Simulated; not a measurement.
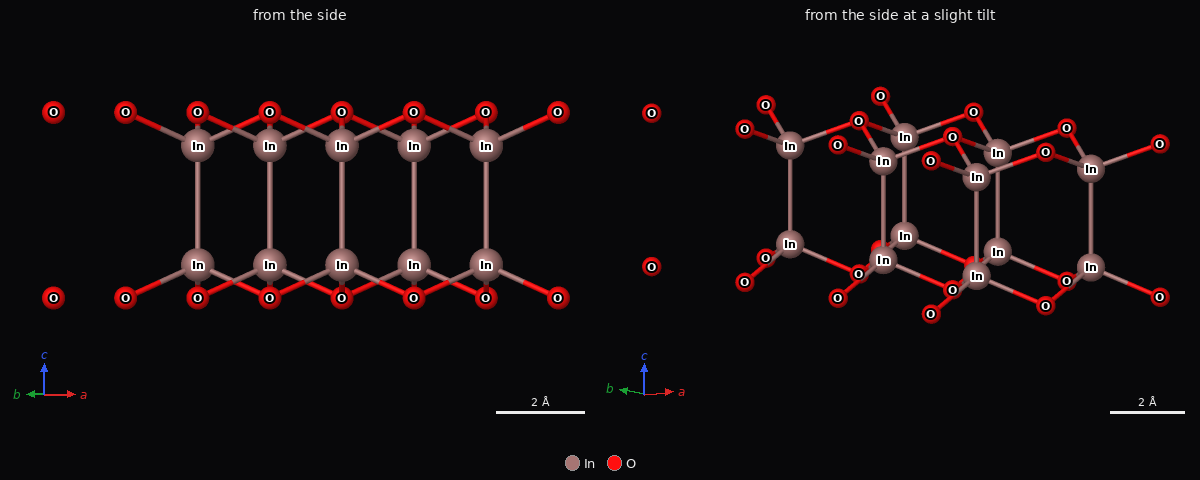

A ball-and-stick picture of a periodic slab, seen from the side and from the side at a slight tilt. The surface normal points up in side views; the vacuum is left out. 2×3 cells are drawn in the plane, with atoms at the edges repeated.

The cell holds 2 In, 2 O.

### Are the two faces alike, and what ends them?

The top face ends in O, the bottom face in O. The two faces are alike.

### Give the thickness from the bottom atom to the top atom.

About 4.3 Å from the lowest to the highest atom.

### Give the sequence of planes from the top.

Four planes: O / In / In / O.

### What is bonded to what?

Each In atom has three O and one In in a distorted tetrahedral arrangement (about 2.1 Å to O, 2.7 Å to In) around it. The O atoms are each bonded to three In in a trigonal pyramidal arrangement at about 2.1 Å. The bonds build InO layers parallel to the surface.

The cell started as a structure listed in the Materials Project. The cell was then strained or its atoms displaced on purpose. The program was used for an electronic-structure calculation on it.

At this level of theory the run's own cell isn't at rest (compressed, at 4 GPa and forces up to 0.9 eV/Å), so its distances can differ from those at equilibrium, the more so the softer the solid.

Timing: the PBEsol single point behind this (4 atoms in its input) took 30 s of wall time on one thread of Intel Xeon Platinum 8259CL (Skylake/Cascade Lake), with a peak memory of 0.45 GiB. The command was `dft run input.yaml --threads 1 --pin off --max-ram 2560MiB --backend cpu --events-out ev --progress --plain --runs-dir out`. The host was shared, so the time is rough. The program was a development build.
